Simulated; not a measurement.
## Cost against accuracy in the optics of TiSe2 (model structure)

How far do the settings move the optical read-outs of TiSe2 (model structure)? The cell was made here by substitution or stacking, whether or not such a phase is known.

Main program and level: unnamed code; DFT, PBE, plane-wave PAW, default files, scalar-relativistic, independent-particle optical response without local fields.

**1. The structure**

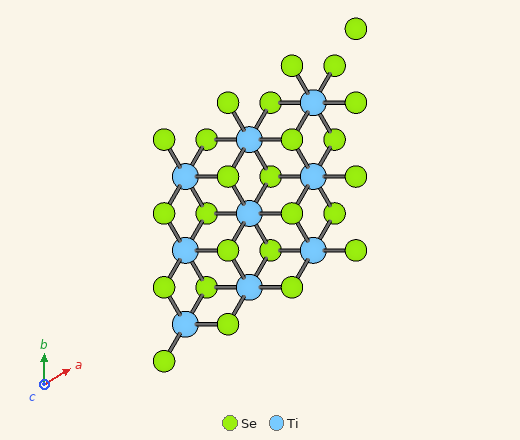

Start, viewed from above; selenium green, titanium blue. 3×3×1 cells are drawn. Bonds to atoms that aren't drawn are left out. Some periodic images of atoms are drawn too.

The cell holds 3 atoms: 2 Se and 1 Ti. Cell: a = 3.496 Å, b = 3.496 Å, c = 30.123 Å, α = 90.0°, β = 90.0°, γ = 60.0°. All Te replaced by Se in a single layer of TiTe2. Vacuum lies along c. The height across the vacuum is the one that the program set for its solve, not the one typed.

As a file:

```cif
data_structure
_symmetry_space_group_name_H-M 'P 1'
_symmetry_Int_Tables_number 1
_cell_length_a 3.4963
_cell_length_b 3.4963
_cell_length_c 30.1231
_cell_angle_alpha 90.000
_cell_angle_beta 90.000
_cell_angle_gamma 60.000
_cell_volume 318.90
loop_
_atom_site_label
_atom_site_type_symbol
_atom_site_fract_x
_atom_site_fract_y
_atom_site_fract_z
_atom_site_occupancy
Se1 Se 0.00000 0.00000 0.37474 1
Se2 Se 0.66667 0.66667 0.26979 1
Ti3 Ti 0.33333 0.33333 0.32227 1
```

**2. Relaxation**

The structure was built or cut out here, so it is relaxed before any spectrum is computed.

This step: DFT, PBE, plane-wave PAW, default files, scalar-relativistic, relaxation.

Input file input.yaml:

```yaml
crystal:
  lattice:
    - [3.49632385, 0.0, 0.0]
    - [1.74816193, 3.02790528, 0.0]
    - [0.0, 0.0, 19.4153488]
  atoms:
    - { symbol: Se, position: [0.0, 0.0, 0.58141877] }
    - { symbol: Se, position: [0.66666667, 0.66666667, 0.41858123] }
    - { symbol: Ti, position: [0.33333333, 0.33333333, 0.5] }
  periodic: [true, true, false]
kpoints:
  mp_grid: { grid: [9, 9, 1] }
scf:
  occupations: { method: fermi_dirac, width: 0.05 }
hamiltonian:
  xc: pbe
  pseudopotentials: { kind: paw }
output:
  forces: true
  stress: true
relax:
  f_tol: 0.02
  max_steps: 50
  cell: {}
```

Command:

```bash
$ dft run input.yaml --threads 4 --pin off --max-ram 8192MiB --backend cpu --events-out ev --progress --plain --runs-dir out
```

Numbers of over 12 decimals in the logs are rounded to 6 here.

Log:

```text
[...]
F+E_penalty+E_count = -13441.19418702 eV   max|allowed force component| = 4.824e-4 eV/Å   (the final SCF, on the basis selected at the relaxed cell)
  cell:  # Å, volume = 326.9565 Å³
    - [3.540217, -2.9229919968057497e-9, 0]
    - [1.770109, 3.065918, 0]
    - [0, 0, 30.123095]
  atoms:
    - { symbol: Se, position: [-6.092722341119079e-19, 6.092722341119072e-19, 0.373641] }
    - { symbol: Se, position: [0.666667, 0.666667, 0.270893] }
    - { symbol: Ti, position: [0.333333, 0.333333, 0.322267] }
[key lines of the parts left out:]
SCF converged after 8 iterations
Free energy (F): -13441.194187 eV
Fermi energy:    -5.377731 eV
P = ½ c Tr σ = 0.0209 N/m
```

The job ended after 9.6 s (4 threads of AMD EPYC 7R13 (Zen 3), shared host; peak memory 0.75 GiB).

With the open boundary the program solves in a cell lengthened to 30.1 Å along the normal; volumes below are of that cell.

The steps of the relaxation:

| step | energy less that of the first step (eV) | largest force component (eV/Å) | volume (Å³) |
| --- | --- | --- | --- |
| 1 | 0.0000 | 0.1484 | 318.90 |
| 2 | -0.0078 | 0.1796 | 326.92 |
| 3 | -0.0105 | 0.0306 | 325.92 |
| 4 | -0.0108 | 0.0005 | 326.96 |
| 5* | -0.0109 | 0.0005 | 326.96 |

Relaxation steps marked * repeat the geometry before them on a plane-wave basis chosen anew for their cell, so energy and pressure can jump there.

Forces are held to the 12 operations that the run works with; a distortion that breaks them can't arise in this run.

| cell as run | before | after | change |
| --- | --- | --- | --- |
| a (Å) | 3.496 | 3.540 | +1.3 % |
| b (Å) | 3.496 | 3.540 | +1.3 % |

The atoms that moved most (Å, along periodic axes as changes of fractional coordinates times the final cell, across vacuum about the mean position):

| atom | dx | dy | dz | length |
| --- | --- | --- | --- | --- |
| Se1 | 0.000 | 0.000 | -0.033 | 0.033 |
| Se2 | 0.000 | 0.000 | 0.033 | 0.033 |

The relaxed structure:

```
Se Ti
1.0
     3.54022    0.00000    0.00000
     1.77011    3.06592    0.00000
     0.00000    0.00000   30.12310
Se Ti
2 1
Cartesian
  0.0000 0.0000 11.2552
  3.5402 2.0439 8.1601
  1.7701 1.0220 9.7077
```

The relaxation ends with a largest force component of 4.8e-4 eV/Å.

**3. Spectrum**

The spectrum is a sum over vertical transitions between filled and empty bands at the fixed density, so many empty bands are needed.

This step: DFT, PBE, plane-wave PAW, default files, scalar-relativistic, independent-particle optical response without local fields.

Input file input.yaml:

```yaml
crystal:
  lattice:
    - [3.540217063, -2.9e-09, 0.0]
    - [1.770108534, 3.06591791, 0.0]
    - [0.0, 0.0, 18.1]
  atoms:
    - { symbol: Se, position: [0.0, 0.0, 0.5854994763] }
    - { symbol: Se, position: [0.6666666667, 0.6666666667, 0.4145005237] }
    - { symbol: Ti, position: [0.3333333333, 0.3333333333, 0.5] }
kpoints:
  mp_grid: { grid: [11, 11, 1] }
scf:
  occupations: { method: fermi_dirac, width: 0.1 }
hamiltonian:
  xc: pbe
  pseudopotentials: { kind: paw }
output:
  optics:
    e_range: [0, 12]
    de: 0.05
    sigma: 0.1
    drude_damping: 0.03
    nscf_kmesh: { grid: [21, 21, 1] }
    bands: { spectra_wanted_up_to: 12 }
```

Log:

```text
[...]
Crystal: 3 atoms, lattice volume = 196.458 Å³
Basis set: ecut = 420 eV, 3775 PW (Γ)
Bands: 27, of which v1, the nominal top of the filled ones, is band 22 counted from 1 (21 counted from 0)
[...]
k-points: 16 of 121
[...]
SCF 1 converged in 9 iterations: F = -13441.202684 eV  dr2 = 2.11e-12
[...]
SCF converged after 9 iterations
Free energy (F): -13441.202684 eV
[...]
Fermi energy:    -0.443631 eV
[...]
(head of the table of spectra)
# intraband_term = drude
# n_periodic_directions = 2
# eps1_interband_at_0(xx yy zz xy xz yz) = 21.797224 21.797224 3.816068 0.000000 0.000000 0.000000
# eps1_interband_at_0_completed(xx yy zz) = 21.817273 21.817273 3.835264
# k_sum = mesh_cells
# eps2_relative_error = 0.0033
# drude_weight_relative_error = 0.0113
# eps1_interband_at_0_relative_error = 0.0045
# f_sum_interband_n_eff(xx yy zz) = 18.678605 18.678605 19.139725
# f_sum_interband_n_eff_momentum_only(xx yy zz) = 16.569997 16.569997 17.012599
# fermi_ev = -0.427256
# fermi_mp_grid = 21 21 1
# fermi_mp_shift = 0 0 0
# occupation_method = fermi_dirac
# smearing_width_ev = 1e-1
# drude_damping_ev = 3e-2
# drude_plasma_energy_squared_ev2(xx yy zz xy xz yz) = 2.734835 2.734835 0.000000 0.000000 0.000000 0.000000
# drude_plasma_energy_ev(xx yy zz) = 1.653734 1.653734 0.000000
# f_sum_intraband_n_eff(xx yy zz) = 0.389660 0.389660 0.000000
# f_sum_n_eff(xx yy zz) = 19.068265 19.068265 19.139725 of n_electrons = 44.000000
```

Run time: 44 s. Hardware: 4 threads; peak memory 1.6 GiB.

Numbers from this step:

| Property | Result |
| --- | --- |
| strongest absorbance peak | 1.175 eV |
| peak absorbance | 18.43 % |
| bands summed | 60 |
| spectra valid up to | 18.41 eV |
| program's estimate of the k-sum error in Im epsilon | 0.33 % |
| electrons in the f-sum | 19.07 |

The absorbance of the free sheet, E ∥ x or y has structure finer than the step of the table below, so its rows give means over 0.5 eV, whole bins alone (the curve runs from 0.3 to 12 eV). Peaks (eV: height): 1.20: 18.2, 3.60: 17.6, 4.70: 13.2, 5.30: 10.1, 7.45: 8.48, 9.50: 15.8, 11.85: 10.8.

Table of absorbance of the free sheet, E ∥ x or y by photon energy; means over each step:

| photon energy (eV) | absorbance of the free sheet, E ∥ x or y (%) |
| --- | --- |
| 1.0 | 10.2 |
| 1.5 | 7.26 |
| 2.0 | 3.13 |
| 2.5 | 5.49 |
| 3.0 | 6.18 |
| 3.5 | 14.1 |
| 4.0 | 12.0 |
| 4.5 | 12.2 |
| 5.0 | 9.29 |
| 5.5 | 6.99 |
| 6.0 | 4.22 |
| 6.5 | 2.84 |
| 7.0 | 4.26 |
| 7.5 | 7.55 |
| 8.0 | 8.48 |
| 8.5 | 9.80 |
| 9.0 | 12.1 |
| 9.5 | 14.2 |
| 10.0 | 12.9 |
| 10.5 | 10.9 |
| 11.0 | 9.82 |
| 11.5 | 8.43 |

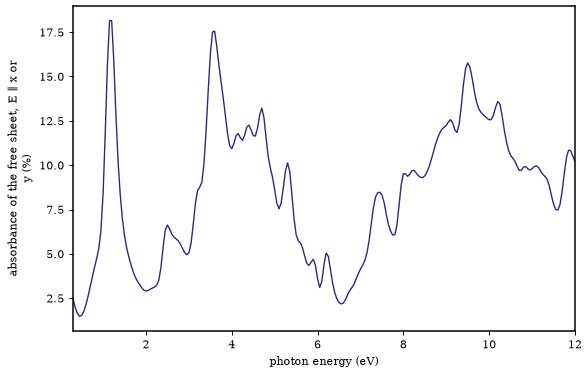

Absorbance of the free sheet, E ∥ x or y against photon energy.

**4. Settings drawn wide**

A setting or two is moved away from the usual value to see whether the spectrum cares.

This step: DFT, PBEsol, plane-wave PAW, default files, scalar-relativistic, independent-particle optical response without local fields.

input.yaml: that of step 3 with these lines changed.

```diff
@@ -14,3 +14,3 @@
 hamiltonian:
-  xc: pbe
+  xc: pbesol
   pseudopotentials: { kind: paw }
```

Log:

```text
[...]
Crystal: 3 atoms, lattice volume = 196.458 Å³
Basis set: ecut = 420 eV, 3775 PW (Γ)
Bands: 27, of which v1, the nominal top of the filled ones, is band 22 counted from 1 (21 counted from 0)
[...]
k-points: 16 of 121
[...]
SCF 1 converged in 9 iterations: F = -13325.636730 eV  dr2 = 2.22e-12
[...]
SCF converged after 9 iterations
Free energy (F): -13325.636730 eV
[...]
Fermi energy:    -0.529251 eV
[...]
(head of the table of spectra)
# intraband_term = drude
# n_periodic_directions = 2
[...]
# eps1_interband_at_0_completed(xx yy zz) = 21.850106 21.850106 3.849974
# k_sum = mesh_cells
# eps2_relative_error = 0.0035
# drude_weight_relative_error = 0.0106
# eps1_interband_at_0_relative_error = 0.0037
# f_sum_interband_n_eff(xx yy zz) = 18.673544 18.673544 19.156229
# f_sum_interband_n_eff_momentum_only(xx yy zz) = 16.578378 16.578378 17.039388
# fermi_ev = -0.512817
# fermi_mp_grid = 21 21 1
# fermi_mp_shift = 0 0 0
# occupation_method = fermi_dirac
# smearing_width_ev = 1e-1
# drude_damping_ev = 3e-2
[...]
# drude_plasma_energy_ev(xx yy zz) = 1.694830 1.694830 0.000000
# f_sum_intraband_n_eff(xx yy zz) = 0.409267 0.409267 0.000000
# f_sum_n_eff(xx yy zz) = 19.082811 19.082811 19.156229 of n_electrons = 44.000000
```

It took 47 s on 4 threads; peak memory 1.6 GiB; 2.9 min of CPU time.

Read-outs, printed or worked out from the files:

- strongest absorbance peak: 1.152 eV
- peak absorbance: 18.59 %
- spectra valid up to: 18.47 eV
- program's estimate of the k-sum error in Im epsilon: 0.35 %
- electrons in the f-sum: 19.08

The absorbance of the free sheet has structure finer than the step of the table below, so its rows give means over 0.5 eV, whole bins alone (the curve runs from 0.3 to 12 eV). Peaks (eV: height): base run 1.20: 18.2, 3.60: 17.6, 4.70: 13.2, 5.30: 10.1, 7.45: 8.48, 9.50: 15.8, 11.85: 10.8; settings drawn wide 1.15: 18.6, 3.60: 17.2, 4.70: 13.0, 5.30: 10.2, 7.45: 9.14, 9.40: 15.0.

The runs together. Table of absorbance of the free sheet by photon energy; means over each step:

| photon energy (eV) | base run (%) | settings drawn wide (%) |
| --- | --- | --- |
| 1.0 | 10.2 | 10.8 |
| 1.5 | 7.26 | 6.79 |
| 2.0 | 3.13 | 3.13 |
| 2.5 | 5.49 | 5.67 |
| 3.0 | 6.18 | 6.15 |
| 3.5 | 14.1 | 13.8 |
| 4.0 | 12.0 | 12.0 |
| 4.5 | 12.2 | 12.1 |
| 5.0 | 9.29 | 9.44 |
| 5.5 | 6.99 | 7.33 |
| 6.0 | 4.22 | 4.16 |
| 6.5 | 2.84 | 3.18 |
| 7.0 | 4.26 | 4.27 |
| 7.5 | 7.55 | 8.12 |
| 8.0 | 8.48 | 9.32 |
| 8.5 | 9.80 | 10.0 |
| 9.0 | 12.1 | 12.3 |
| 9.5 | 14.2 | 14.0 |
| 10.0 | 12.9 | 12.7 |
| 10.5 | 10.9 | 10.7 |
| 11.0 | 9.82 | 9.58 |
| 11.5 | 8.43 | 8.40 |

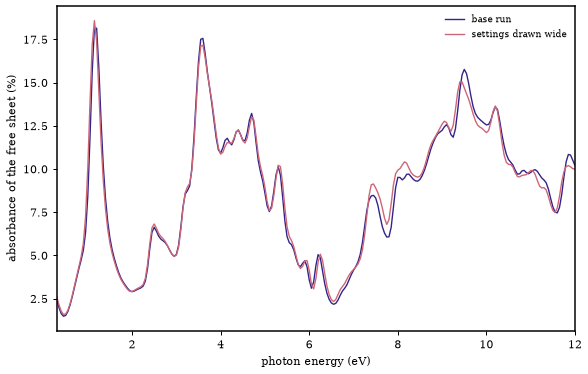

Absorbance of the free sheet, plotted against photon energy.

The strongest peak goes from 1.18 to 1.15 eV, at about the same cost.

**5. Functional PBEsol**

Another local or semilocal functional on the same cell shows how much of the result is the choice of functional.

input.yaml is that of step 4.

Log:

```text
[...]
Crystal: 3 atoms, lattice volume = 196.458 Å³
Basis set: ecut = 420 eV, 3775 PW (Γ)
Bands: 27, of which v1, the nominal top of the filled ones, is band 22 counted from 1 (21 counted from 0)
[...]
k-points: 16 of 121
[...]
SCF 1 converged in 9 iterations: F = -13325.636730 eV  dr2 = 2.22e-12
[...]
SCF converged after 9 iterations
Free energy (F): -13325.636730 eV
[...]
Fermi energy:    -0.529251 eV
[...]
(head of the table of spectra)
# intraband_term = drude
# n_periodic_directions = 2
[...]
# eps1_interband_at_0_completed(xx yy zz) = 21.850106 21.850106 3.849974
# k_sum = mesh_cells
# eps2_relative_error = 0.0035
# drude_weight_relative_error = 0.0106
# eps1_interband_at_0_relative_error = 0.0037
# f_sum_interband_n_eff(xx yy zz) = 18.673544 18.673544 19.156229
# f_sum_interband_n_eff_momentum_only(xx yy zz) = 16.578378 16.578378 17.039388
# fermi_ev = -0.512817
# fermi_mp_grid = 21 21 1
# fermi_mp_shift = 0 0 0
# occupation_method = fermi_dirac
# smearing_width_ev = 1e-1
# drude_damping_ev = 3e-2
[...]
# drude_plasma_energy_ev(xx yy zz) = 1.694830 1.694830 0.000000
# f_sum_intraband_n_eff(xx yy zz) = 0.409267 0.409267 0.000000
# f_sum_n_eff(xx yy zz) = 19.082811 19.082811 19.156229 of n_electrons = 44.000000
```

The job ended after 44 s (4 threads; peak memory 1.6 GiB).

The absorbance of the free sheet has structure finer than the step of the table below, so its rows give means over 0.5 eV, whole bins alone (the curve runs from 0.3 to 12 eV). Peaks (eV: height): base run 1.20: 18.2, 3.60: 17.6, 4.70: 13.2, 5.30: 10.1, 7.45: 8.48, 9.50: 15.8, 11.85: 10.8; functional PBEsol 1.15: 18.6, 3.60: 17.2, 4.70: 13.0, 5.30: 10.2, 7.45: 9.14, 9.40: 15.0.

The runs together. Absorbance of the free sheet against photon energy; means over each step:

(Unchanged from step 4.)

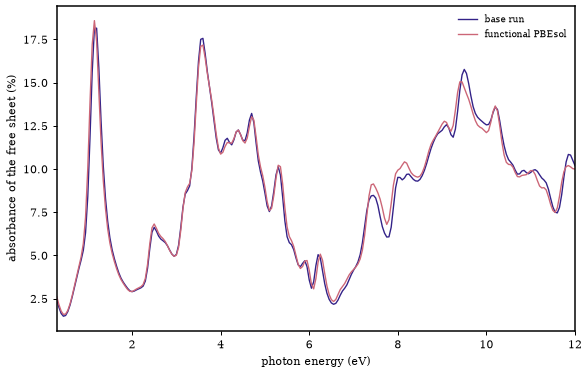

Absorbance of the free sheet, plotted against photon energy.

The strongest peak goes from 1.18 to 1.15 eV, at about the same cost.

**6. Another setting tried**

In this try the input is made faulty on purpose, to show what that does.

This step: DFT, PBE, plane-wave PAW, default files, scalar-relativistic, independent-particle optical response without local fields.

input.yaml: that of step 5 with these lines changed.

```diff
@@ -13,4 +13,6 @@
   occupations: { method: fermi_dirac, width: 0.1 }
+  n_extra_bands: 2
+  max_iter: 60
 hamiltonian:
-  xc: pbesol
+  xc: pbe
   pseudopotentials: { kind: paw }
@@ -23,2 +25,2 @@
     nscf_kmesh: { grid: [21, 21, 1] }
-    bands: { spectra_wanted_up_to: 12 }
+    bands: scf
```

Log:

```text
[...]
Crystal: 3 atoms, lattice volume = 196.458 Å³
Basis set: ecut = 420 eV, 3775 PW (Γ)
Bands: 24, of which v1, the nominal top of the filled ones, is band 22 counted from 1 (21 counted from 0)
Symmetry: 12 space group operations
[...]
k-points: 16 of 121
[...]
SCF iter   1: F=—  HF=-13441.201990 eV  |F-HF|=—  |Δ(HF+E_count)|=         —  Δρ=1.16e-3  dr2=3.64e-3  ethr=1.77e-3  ⟨swp⟩=5.9  Hψ=1575  notcnv=0
[...]
SCF iter   9: F=-13441.202684 eV  HF=-13441.202684 eV  |F-HF|=0.00e0  |Δ(HF+E_count)|=  3.27e-10  Δρ=6.52e-8  dr2=5.75e-12  ethr=1.00e-12  ⟨swp⟩=2.9  Hψ=1302  notcnv=0
SCF 1 converged in 9 iterations: F = -13441.202684 eV  dr2 = 5.75e-12
[...]
NSCF: frozen V_eff on 48 k-points
SCF converged after 9 iterations
Free energy (F): -13441.202684 eV
[...]
Internal energy: -13441.176864 eV  (E = F + TS)
E sigma→0 (E₀):  -13441.189774 eV
Entropy (-TS):   -0.025820 eV (-8.607 meV/atom)
Fermi energy:    -0.443625 eV
[...]
--- Band table (eV; the first three rows and the last of 16) ---
  k-point 0: bands = [... 18 lower, -2.5682, -1.7854, 0.0715, 0.0715, 0.0767, 0.0767]
  k-point 1: bands = [... 18 lower, -2.5451, -1.5131, -0.8815, -0.5000, 0.1995, 0.6010]
  k-point 2: bands = [... 18 lower, -2.5019, -2.1780, -1.3010, -0.9987, 0.0653, 0.9462]
  k-point 15: bands = [... 18 lower, -3.8981, -3.0314, -2.6554, -2.5788, 0.6689, 1.0534]
```

Wall time 30 s (4 threads); peak memory 1.1 GiB.

The run finished. A setting was moved off its sound value on purpose, so it serves as a test and not as the result.

The fault put into the input: too few empty bands for the window (output.optics.bands = "scf" and scf.n_extra_bands = 2).

The base run's input doesn't have this fault.

The strongest peak goes from 1.18 to 1.17 eV, in 68 % of the base run's time.

The absorbance of the free sheet has structure finer than the step of the table below, so its rows give means over 0.5 eV, whole bins alone (the curve runs from 0.3 to 12 eV). Peaks (eV: height): sound run 1.20: 18.2, 3.60: 17.6, 4.70: 13.2, 5.30: 10.1, 7.45: 8.48, 9.50: 15.8, 11.85: 10.8; this run 1.15: 18.2, 2.50: 6.09.

The runs together. Table of absorbance of the free sheet by photon energy; means over each step:

| photon energy (eV) | sound run (%) | this run (%) |
| --- | --- | --- |
| 1.0 | 10.2 | 10.3 |
| 1.5 | 7.26 | 6.87 |
| 2.0 | 3.13 | 2.48 |
| 2.5 | 5.49 | 4.93 |
| 3.0 | 6.18 | 4.93 |
| 3.5 | 14.1 | 3.37 |
| 4.0 | 12.0 | 1.15 |
| 4.5 | 12.2 | 0.696 |
| 5.0 | 9.29 | 0.720 |
| 5.5 | 6.99 | 0.739 |
| 6.0 | 4.22 | 0.0276 |
| 6.5 | 2.84 | 0.00277 |
| 7.0 | 4.26 | 0.00154 |
| 7.5 | 7.55 | 0.00134 |
| 8.0 | 8.48 | 0.00118 |
| 8.5 | 9.80 | 0.00104 |
| 9.0 | 12.1 | 9.3e-4 |
| 9.5 | 14.2 | 8.4e-4 |
| 10.0 | 12.9 | 7.5e-4 |
| 10.5 | 10.9 | 6.8e-4 |
| 11.0 | 9.82 | 6.5e-4 |
| 11.5 | 8.43 | 7.0e-4 |

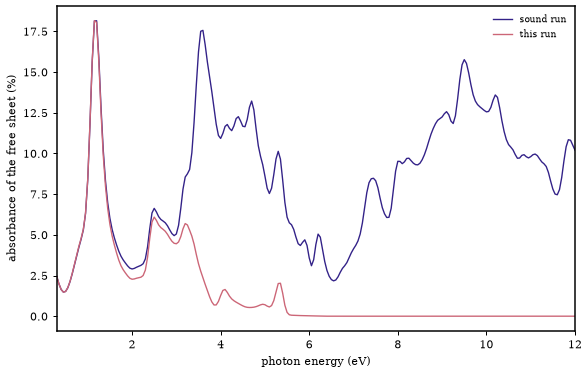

Absorbance of the free sheet, plotted against photon energy.

(Continued in part 2 of 2.)

[Logs are printed without paths, hosts, clocks, repeated set-up lines and the standing remarks that a program may print on its own settings, such as how far it seeks lower states.]

[Hosts, paths, dates, database ids (printed as entryN), source tags and the programs' standing remarks are cut or masked in the printed files.]
